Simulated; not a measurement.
**HCl: geometry relaxation**

The run: geometry relaxation of HCl. Method and program: RKS PBE0-D4/def2-TZVP.

Figures and captions count atoms from 1; the log counts them from 0 in places.

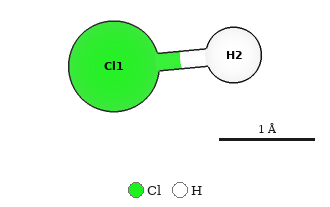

**Figure 1.** The starting structure (ball-and-stick view, seen at a tilt; atoms are numbered from 1 in the order of the input). Bond lengths as drawn: Cl–H 1.30 Å.

**Input file**
```yaml
crystal:
  periodic: [false, false, false]
  atoms:
    - {symbol: Cl, position_ang: [-1.323463, -1.182839, 1.739099]}
    - {symbol: H, position_ang: [-1.617624, -1.549538, 0.531398]}
basis:
  gaussian: {orbitals: def2-TZVP}
hamiltonian: {xc: pbe0, dispersion: d4}
relax: {f_tol: 0.005, max_steps: 200}
```

Launched with:
```bash
dft run in.yaml --threads 4 --pin off --events-out ev --progress --plain --max-ram 9574MiB
```

**Output**
```
Functional definition: PBE0
  name "PBE0"
  cite "Adamo & Barone, J. Chem. Phys. 110, 6158 (1999) doi:10.1063/1.478522"
  cite "Perdew, Burke & Ernzerhof, Phys. Rev. Lett. 77, 3865 (1996) doi:10.1103/PhysRevLett.77.3865"
  parent pbe
  parameter a = 0.25
  parameter kappa = 0.804
  parameter beta = 0.06672455060314922
  exchange = (1 - a)*pbe_x(kappa = kappa, mu = beta*pi^2/3) + a*exact_x
  correlation = pbe_c(beta = beta)
312 factors; their error is unknown
mean field evaluation 1: about -12535.0534 eV, gradient 9.4e0 eV
mean field evaluation 2: about -12535.1311 eV, gradient 8.8e0 eV
mean field evaluation 4: about -12535.2732 eV, gradient 2.3e-1 eV
mean field evaluation 8: about -12535.3119 eV, gradient 6.0e-4 eV
mean field -12535.31185528 eV, -460.6642139420 hartree, gradient 4.2e-5 eV, S^2 0.000000; 0 other end points of the search recorded, 0 dependent functions left out
the calculation of the forces begins
reference -12535.31187071 eV, -460.6642145092 hartree; 9, 9 occupied and 34, 34 virtual orbitals, 312 factors
relax step   1: F+E_penalty+E_count = -12535.31644654 eV  Δ(F+E_penalty+E_count) = +0.000e0 eV  max|allowed force component| = 4.925e-1 eV/Å  Δτ_max = 0.0000 Å  (20 SCF iters, accepted)
these checks for a lower state are left out or cut short: starts, cluster_reference, orbital_swaps, neighbouring_geometries, increment
312 factors; their error is unknown
mean field evaluation 16: about -12535.3157 eV, gradient 9.3e-6 eV
mean field -12535.31571320 eV, -460.6643557179 hartree, gradient 9.6e-6 eV, S^2 0.000000; 0 other end points of the search recorded, 0 dependent functions left out
the calculation of the forces begins
reference -12535.31572858 eV, -460.6643562831 hartree; 9, 9 occupied and 34, 34 virtual orbitals, 312 factors
relax step   2: F+E_penalty+E_count = -12535.32029647 eV  Δ(F+E_penalty+E_count) = -3.850e-3 eV  max|allowed force component| = 2.015e-1 eV/Å  Δτ_max = 0.0051 Å  (24 SCF iters, accepted)
these checks for a lower state are left out or cut short: starts, cluster_reference, orbital_swaps, neighbouring_geometries, increment
312 factors; their error is unknown
mean field -12535.31645797 eV, -460.6643830877 hartree, gradient 1.0e-5 eV, S^2 0.000000; 0 other end points of the search recorded, 0 dependent functions left out
the calculation of the forces begins
reference -12535.31647331 eV, -460.6643836516 hartree; 9, 9 occupied and 34, 34 virtual orbitals, 312 factors
relax step   3: F+E_penalty+E_count = -12535.32103573 eV  Δ(F+E_penalty+E_count) = -7.393e-4 eV  max|allowed force component| = 5.747e-3 eV/Å  Δτ_max = 0.0035 Å  (25 SCF iters, accepted)
these checks for a lower state are left out or cut short: starts, cluster_reference, orbital_swaps, neighbouring_geometries, increment
312 factors; their error is unknown
mean field evaluation 32: about -12535.3165 eV, gradient 3.6e-6 eV
mean field -12535.31645820 eV, -460.6643830962 hartree, gradient 3.6e-6 eV, S^2 0.000000; 0 other end points of the search recorded, 0 dependent functions left out
the calculation of the forces begins
reference -12535.31647355 eV, -460.6643836601 hartree; 9, 9 occupied and 34, 34 virtual orbitals, 312 factors
relax step   4: F+E_penalty+E_count = -12535.32103618 eV  Δ(F+E_penalty+E_count) = -4.533e-7 eV  max|allowed force component| = 2.744e-3 eV/Å  Δτ_max = 0.0001 Å  (17 SCF iters, accepted)
```

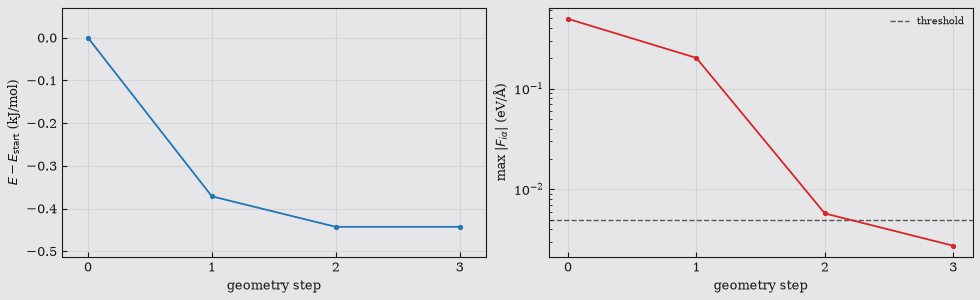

**Figure 2.** Progress of the relaxation, step by step (the first geometry is step 0 here and step 1 in the log). The largest moves after the best rigid fit, 0.009 Å, are those of Cl1 and H2. Largest moves by element: Cl 0.009 Å, H 0.009 Å. Among the contacts that change: Cl1–H2 1.296 → 1.279 Å. After 3 geometry steps the energy has fallen by 0.44 kJ/mol. Largest force component: 0.49 eV/Å at the start, 0.0027 eV/Å at the end. (Atoms are counted from 1 in the order of the input.)

```
312 factors; their error is unknown
mean field -12535.31645820 eV, -460.6643830962 hartree, gradient 1.8e-5 eV, S^2 0.000000; 1 other end points of the search recorded, 0 dependent functions left out
the calculation of the forces begins
reference -12535.31647355 eV, -460.6643836601 hartree; 9, 9 occupied and 34, 34 virtual orbitals, 312 factors
Total energy: -12535.32105153 eV, -460.6645518978 hartree
Atom 0 at    -1.325394    -1.185246     1.731173 Å, force    -0.000668    -0.000833    -0.002743 eV/Å
Atom 1 at    -1.615693    -1.547131     0.539324 Å, force     0.000668     0.000833     0.002743 eV/Å
Dipole moment:    -0.059613    -0.074313    -0.244745 e Å
```

**Trajectory as extended XYZ (Å, eV, eV/Å), 4 frames, from step=1 to step=4**
```
2
Properties=species:S:1:pos:R:3:forces:R:3 step=1 energy=-12535.31645
Cl   -1.3235   -1.1828    1.7391   -0.1200  -0.1495  -0.4925
H    -1.6176   -1.5495    0.5314    0.1200   0.1495   0.4925
2
Properties=species:S:1:pos:R:3:forces:R:3 step=2 energy=-12535.32030
Cl   -1.3246   -1.1843    1.7343   -0.0491  -0.0612  -0.2015
H    -1.6165   -1.5481    0.5362    0.0491   0.0612   0.2015
2
Properties=species:S:1:pos:R:3:forces:R:3 step=3 energy=-12535.32104
Cl   -1.3254   -1.1853    1.7310    0.0014   0.0017   0.0057
H    -1.6157   -1.5471    0.5395   -0.0014  -0.0017  -0.0057
2
Properties=species:S:1:pos:R:3:forces:R:3 step=4 energy=-12535.32104
Cl   -1.3254   -1.1852    1.7312   -0.0007  -0.0008  -0.0027
H    -1.6157   -1.5471    0.5393    0.0007   0.0008   0.0027
```

**Results in brief**

- outcome: converged
- total energy: −12535.3211 eV
- mean-field energy: −12535.3165 eV
- dispersion energy: −0.0046 eV
- SCF solution under orbital rotations: stable
- largest force (length of the vector) at the end: 0.003 eV/Å
- dipole moment: 1.26 D
- hardware: 4 threads of Arm Neoverse V1, 23 GiB of memory available, shared host
- wall time: 0.65 s (CPU time 1.8 s)
- peak memory: 0.46 GiB
